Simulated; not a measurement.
# Run report: Cs$_{2}$GaHgF$_{6}$, single-point calculation

System: Cs$_{2}$GaHgF$_{6}$ (Fm-3m, 10 atoms in the cell).
Method: DFT PBEsol, scalar-relativistic, plane waves, PAW, no spin polarisation.

The structure derives from a Materials Project entry. Figures and captions count atoms from 1; the log counts them from 0 in places.

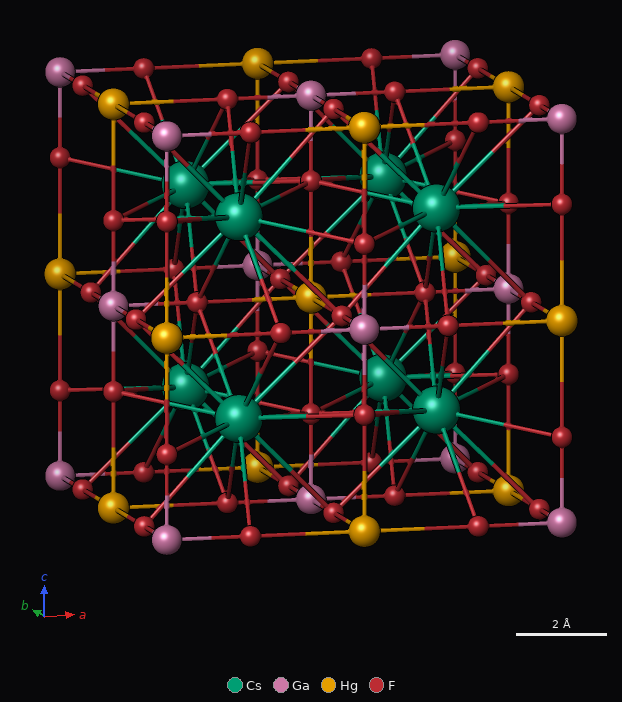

*The input geometry (ball-and-stick view of the cell 4 times as large as that of the calculation, set on its symmetry axes, seen slightly off an axis). An atom can appear more than once, as a periodic image.*

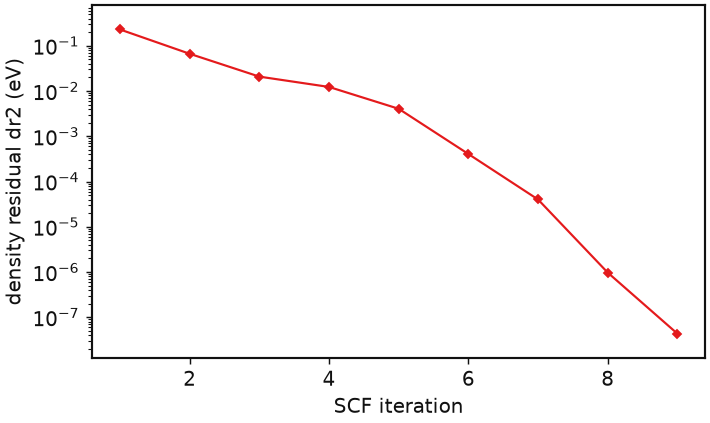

*Convergence of the self-consistent field: density residual dr2 against the SCF iteration.*

The residual falls at every step.

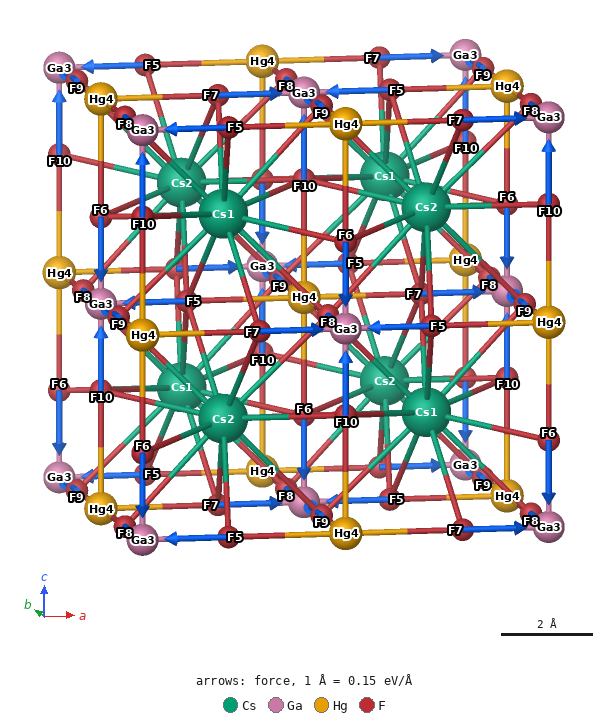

*Forces on the atoms as blue arrows (ball-and-stick view of the cell 4 times as large as that of the calculation, set on its symmetry axes, seen slightly off an axis; atoms are numbered from 1 in the order of the input).*

The largest act on all 6 F atoms (0.22 eV/Å). The geometry is not a stationary point of this energy.

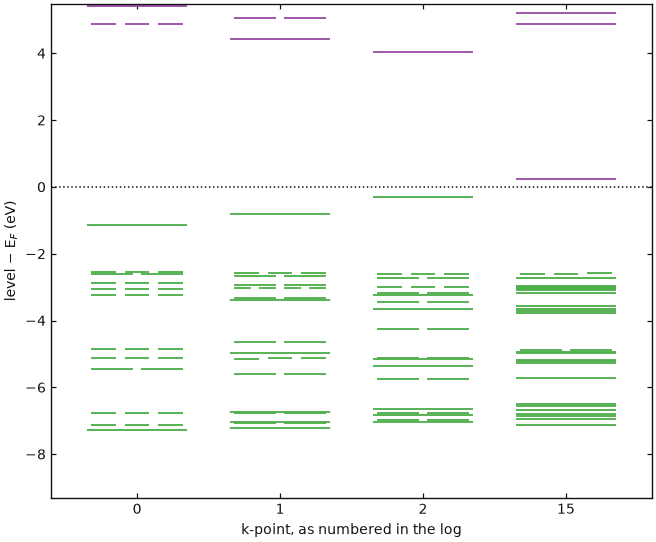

*Kohn–Sham levels near the Fermi level (dotted) at the few k-points that the log prints; levels within 0.02 eV of each other stand side by side.*

The system is metallic on the full mesh.

The input and output of the run follow.

**Input file**
```yaml
crystal:
  lattice:
    - [0.0, 4.596984473, 4.596984473]
    - [4.596984473, 0.0, 4.596984473]
    - [4.596984473, 4.596984473, 0.0]
  atoms:
    - { symbol: Cs, position: [0.75, 0.75, 0.75] }
    - { symbol: Cs, position: [0.25, 0.25, 0.25] }
    - { symbol: Ga, position: [0.0, 0.0, 0.0] }
    - { symbol: Hg, position: [0.5, 0.5, 0.5] }
    - { symbol: F, position: [0.78829974, 0.21170026, 0.21170026] }
    - { symbol: F, position: [0.21170026, 0.21170026, 0.78829974] }
    - { symbol: F, position: [0.21170026, 0.78829974, 0.78829974] }
    - { symbol: F, position: [0.21170026, 0.78829974, 0.21170026] }
    - { symbol: F, position: [0.78829974, 0.21170026, 0.78829974] }
    - { symbol: F, position: [0.78829974, 0.78829974, 0.21170026] }
basis:
  ecutwfc: 420
  fft_grid_basis: typed
kpoints:
  mp_grid: { grid: [6, 6, 6] }
hamiltonian:
  xc: pbesol
  pseudopotentials: { kind: paw }
scf:
  occupations: { method: gaussian, width: 0.05 }
output:
  forces: true
  stress: true
  eigenvalues: true
  bader: true
  write_density: true
  volumetric_format: npy
```

Launch command:
```bash
dft run input.yaml --threads 2 --pin off --max-ram 4096MiB --backend cpu --events-out ev --progress --plain --runs-dir out
```

**Output**
```
Engine: dft, aarch64-unknown-linux-gnu
Pseudopotentials: kind: paw
Pseudopotential: Cs, paw, valence charge 9, recommended cutoff 420 eV (normal), Cs.paw
Pseudopotential: Ga, paw, valence charge 13, recommended cutoff 420 eV (normal), Ga.paw
Pseudopotential: Hg, paw, valence charge 20, recommended cutoff 420 eV (normal), Hg.paw
Pseudopotential: F, paw, valence charge 7, recommended cutoff 420 eV (normal), F.paw
Functional definition: PBEsol
  exchange = pbesol_x
  correlation = pbesol_c
Crystal: 10 atoms, lattice volume = 194.289 Å³
Basis set: ecut = 420 eV, 3839 PW (Γ), exchange–correlation on 90×90×90 points (8 copies of the dense FFT grid, shifted against one another)
Bands: 57, of which v1, the nominal top of the filled ones, is band 47 counted from 1 (46 counted from 0)
Symmetry: 48 space group operations
Space group: Fm-3m (ITA 225), of the structure as read, at distance tolerance 5.8e-5 Å
k-points: 16 of 216
Non-local potential: Cs, projectors of the file, l = 0: 3, l = 1: 2, l = 2: 2, l = 3: 2
Non-local potential: Ga, projectors of the file, l = 0: 2, l = 1: 2, l = 2: 3, l = 3: 1
Non-local potential: Hg, projectors of the file, l = 0: 3, l = 1: 2, l = 2: 2, l = 3: 1
Non-local potential: F, projectors of the file, l = 0: 2, l = 1: 2, l = 2: 1
PAW form: soft (Blöchl's): semilocal exchange-correlation on the pseudo side does not see the compensation charge
PAW frozen core: Cs, regenerated for the run's functional, and the local potential with it (the file was generated under x = pbe(κ = 0.804, μ = 0.2195149727645171), c = pbe(β = 0.06672455060314922))
PAW frozen core: Ga, regenerated for the run's functional, and the local potential with it (the file was generated under x = pbe(κ = 0.804, μ = 0.2195149727645171), c = pbe(β = 0.06672455060314922))
PAW frozen core: Hg, regenerated for the run's functional, and the local potential with it (the file was generated under x = pbe(κ = 0.804, μ = 0.2195149727645171), c = pbe(β = 0.06672455060314922))
PAW frozen core: F, regenerated for the run's functional, and the local potential with it (the file was generated under x = pbe(κ = 0.804, μ = 0.2195149727645171), c = pbe(β = 0.06672455060314922))
PAW one-centre angular grid: Cs, 194 points (default); XC on 64 Gauss nodes
PAW one-centre angular grid: Ga, 590 points (default); XC on 64 Gauss nodes
PAW one-centre angular grid: Hg, 590 points (default); XC on 64 Gauss nodes
PAW one-centre angular grid: F, 110 points (default); XC on 64 Gauss nodes
Initial density: superposition of atomic densities (neutral atoms: chi_scale 0, normalization atom), corrected by the library's trained network
Initial wavefunctions: pseudopotential atomic-orbital guess
Functional: x = pbesol(κ = 0.804, μ = 0.12345679012345678), c = pbesol(β = 0.046)
SCF iter   1: F=—  HF=-33392.432559 eV  |F-HF|=—  |Δ(HF+E_count)|=         —  Δρ=1.33e-2  dr2=2.29e-1  ethr=1.77e-3  ⟨swp⟩=8.0  Hψ=3774  notcnv=0  defer=12
preconditioner: auto → LDOS  [metal: Δε(μ)=0.039 eV  Ē_g=14.999 eV  σ=0.050 eV  W_gap=0.39  n_scr=58 (ndim 8)  ℏωp=24.6 eV  f_vac=0.075  D(μ)=5.19/eV (n_scr^D=26)  β→1.0]
SCF iter   2: F=—  HF=-33392.387878 eV  |F-HF|=—  |Δ(HF+E_count)|=   4.47e-2  Δρ=8.17e-3  dr2=6.65e-2  ethr=2.47e-4  ⟨swp⟩=2.9  Hψ=1860  notcnv=0  defer=75
SCF iter   3: F=—  HF=-33392.375986 eV  |F-HF|=—  |Δ(HF+E_count)|=   1.19e-2  Δρ=3.13e-3  dr2=2.08e-2  ethr=7.15e-5  ⟨swp⟩=2.0  Hψ=1607  notcnv=0  defer=75
SCF iter   4: F=—  HF=-33392.373786 eV  |F-HF|=—  |Δ(HF+E_count)|=   2.20e-3  Δρ=2.23e-3  dr2=1.23e-2  ethr=2.23e-5  ⟨swp⟩=2.0  Hψ=917  notcnv=0  defer=75
SCF iter   5: F=—  HF=-33392.371358 eV  |F-HF|=—  |Δ(HF+E_count)|=   2.43e-3  Δρ=1.00e-3  dr2=4.05e-3  ethr=1.32e-5  ⟨swp⟩=2.0  Hψ=1369  notcnv=0  defer=75
SCF iter   6: F=—  HF=-33392.370041 eV  |F-HF|=—  |Δ(HF+E_count)|=   1.32e-3  Δρ=4.44e-4  dr2=4.06e-4  ethr=4.35e-6  ⟨swp⟩=2.0  Hψ=1606  notcnv=0  defer=71
SCF iter   7: F=—  HF=-33392.369982 eV  |F-HF|=—  |Δ(HF+E_count)|=   5.91e-5  Δρ=1.46e-4  dr2=4.01e-5  ethr=4.36e-7  ⟨swp⟩=2.1  Hψ=1545  notcnv=0  defer=71
SCF iter   8: F=—  HF=-33392.370101 eV  |F-HF|=—  |Δ(HF+E_count)|=   1.19e-4  Δρ=2.47e-5  dr2=9.72e-7  ethr=4.32e-8  ⟨swp⟩=2.1  Hψ=1304  notcnv=0  defer=71
SCF iter   9: F=-33392.370103 eV  HF=-33392.370103 eV  |F-HF|=1.59e-8  |Δ(HF+E_count)|=   1.91e-6  Δρ=4.82e-6  dr2=4.35e-8  ethr=1.08e-10  ⟨swp⟩=9.4  Hψ=4661  notcnv=0
SCF 1 converged in 9 iterations: F = -33392.370103 eV  dr2 = 4.35e-8
  greatest PAW one-centre occupation: 1.000 electrons in one spin orbital (limit 2), on the Hg atom at site 3 (counted from 0), in its partial waves of l = 0
SCF converged after 9 iterations
Free energy (F): -33392.370103 eV
Harris-Foulkes:  -33392.370103 eV  (|F-HF|=1.59e-8)
Internal energy: -33392.363454 eV  (E = F + TS)
E sigma→0 (E₀):  -33392.366778 eV
Entropy (-TS):   -0.006650 eV (-0.665 meV/atom)
Fermi energy:    5.082221 eV
--- Per-component energies (eV) ---
  E_band       = -865.487726
  E_kinetic    = 2235.603350
  E_local      = -10540.915341  (includes V_loc(G=0)·N_el)
  E_nonlocal   = 1019.524463
  E_hartree    = 4454.742011
  E_xc         = -1099.891934
  E_vxc        = -1174.668119  (∫ρ·V_xc dr)
  E_paw        = -22891.134950  (= ΣΔE_a)
  E_vpaw       = -1314.508891  (= ΣTr[D̂ρ^β])
  E_aug_tail   = 0.013157  (compensation charges beyond the density's cutoff)
  E_ewald      = -6572.038815
  E_core_change = 1.734605  (= ΣΔE_core)
  E_smearing   = -0.006650  (= −TS)
  E_closure    = 0.000000  (closes the sum)
  Σ components = -33392.370103   (vs F -33392.370103, Δ=0.00e0)
--- Forces (eV/Å), atoms counted from 1 ---
  atom   1  Cs     0.00000000    -0.00000000    -0.00000000
  atom   2  Cs     0.00000000    -0.00000000     0.00000000
  atom   3  Ga    -0.00000000    -0.00000000     0.00000000
  atom   4  Hg     0.00000000    -0.00000000     0.00000000
  atom   5  F     -0.22070469    -0.00000000    -0.00000000
  atom   6  F      0.00000000     0.00000000    -0.22070469
  atom   7  F      0.22070469     0.00000000    -0.00000000
  atom   8  F      0.00000000    -0.22070469    -0.00000000
  atom   9  F     -0.00000000     0.22070469     0.00000000
  atom  10  F      0.00000000     0.00000000     0.22070469
  max |Σ_I F_I| component: 8.33e-17 eV/Å
--- Stress (GPa, compression-positive) ---
       -3.190868      -0.000000      -0.000000
       -0.000000      -3.190868      -0.000000
       -0.000000       0.000000      -3.190868
  P = ⅓ Tr σ = -3.1909 GPa (-31.909 kbar)
--- Band table (eV; the first three rows and the last of 16) ---
  k-point 0: bands = ["-108.1866", "-56.6161", "-56.6161", "-56.6161", "-17.3573", "-16.8393", "-16.8393", "-16.8393", "-16.7644", "-16.7644", "-14.7110", "-14.7053", "-8.4175", "-8.4175", "-8.4175", "-8.3686", "-8.3686", "-2.1814", "-2.0416", "-2.0416", "-2.0416", "-1.6829", "-1.6829", "-1.6829", "-0.3775", "-0.3775", "-0.0278", "-0.0278", "-0.0278", "0.2408", "0.2408", "0.2408", "1.8314", "1.8314", "1.8314", "2.0377", "2.0377", "2.0377", "2.2131", "2.2131", "2.2131", "2.4677", "2.4677", "2.5241", "2.5241", "2.5241", "3.9563", "9.9691", "9.9691", "9.9691", "10.5113", "10.9258", "10.9258", "12.2123", "13.5474", "13.5474", "13.5474"]
  k-point 1: bands = ["-108.1866", "-56.6161", "-56.6161", "-56.6161", "-17.3467", "-16.8482", "-16.8386", "-16.8386", "-16.7653", "-16.7653", "-14.7136", "-14.7096", "-8.4173", "-8.4173", "-8.4170", "-8.3686", "-8.3686", "-2.1211", "-1.9995", "-1.9995", "-1.9518", "-1.6823", "-1.6823", "-1.6424", "-0.5069", "-0.5069", "-0.0558", "-0.0361", "-0.0361", "0.0961", "0.4462", "0.4462", "1.7061", "1.7568", "1.7568", "2.0464", "2.0513", "2.0553", "2.0553", "2.1551", "2.1551", "2.4085", "2.4085", "2.5082", "2.5082", "2.5096", "4.2622", "9.5039", "10.1488", "10.1488", "11.1169", "11.1169", "11.2114", "12.2712", "13.3027", "13.4215", "13.4215"]
  k-point 2: bands = ["-108.1866", "-56.6161", "-56.6161", "-56.6161", "-17.3242", "-16.8673", "-16.8372", "-16.8372", "-16.7672", "-16.7672", "-14.7199", "-14.7172", "-8.4171", "-8.4171", "-8.4162", "-8.3686", "-8.3686", "-1.9648", "-1.8929", "-1.8929", "-1.7483", "-1.7004", "-1.7004", "-1.5673", "-0.6775", "-0.6775", "-0.2697", "-0.0747", "-0.0536", "-0.0536", "0.8251", "0.8251", "1.4146", "1.6426", "1.6426", "1.8569", "1.8970", "1.8970", "2.0759", "2.0759", "2.0807", "2.3525", "2.3525", "2.4772", "2.4796", "2.4796", "4.7715", "9.1335", "10.5427", "10.5427", "11.6583", "11.6583", "11.8352", "12.6497", "13.1198", "13.1198", "13.1396"]
  k-point 15: bands = ["-108.1866", "-56.6161", "-56.6161", "-56.6161", "-17.3013", "-16.8542", "-16.8485", "-16.8464", "-16.7814", "-16.7650", "-14.7274", "-14.7255", "-8.4165", "-8.4164", "-8.4160", "-8.3749", "-8.3685", "-2.0458", "-1.8540", "-1.7691", "-1.7298", "-1.6105", "-1.4906", "-1.4136", "-0.6417", "-0.1831", "-0.1350", "-0.0886", "0.1020", "0.1368", "0.1853", "0.1912", "1.3214", "1.3742", "1.4321", "1.5094", "1.8954", "1.9885", "2.0126", "2.0455", "2.0807", "2.1008", "2.3418", "2.4810", "2.4866", "2.4935", "5.3315", "9.9730", "10.2760", "10.7568", "11.1649", "11.7722", "12.0239", "13.0855", "13.3000", "13.3405", "13.3696"]
--- Bader charges: 10 sites ---
  site symbol  charge [e]  shift [e]
     0     Cs      0.9052     0.0000
     1     Cs      0.9052     0.0000
     2     Ga      2.0379     0.0116
     3     Hg      0.7089     0.0000
     4      F     -0.7595     0.0019
     5      F     -0.7596     0.0019
     6      F     -0.7595     0.0019
     7      F     -0.7596     0.0019
     8      F     -0.7595     0.0019
     9      F     -0.7595     0.0019
  estimated error of the sums over rays = 3.8e-4 e
```

**Summary**

```tsv
quantity	value
outcome	converged
space group (tolerance 0.01 Å)	Fm-3m (225)
electrons treated	93
free energy	−33392.3701 eV
Fermi energy	5.082 eV
gap on the k-point mesh	none (metallic)
pressure	−3.19 GPa
largest force (length of the vector)	0.221 eV/Å
hardware	2 threads of Arm Neoverse N1, 98 GiB of memory available, shared host
wall time	53 s (CPU time 1.7 min)
peak memory	0.57 GiB
```

**Notes**

Spin–orbit coupling is left out, which matters for Hg. The cell holds an odd number of electrons but the run has no spin polarisation, so a band is left half filled.
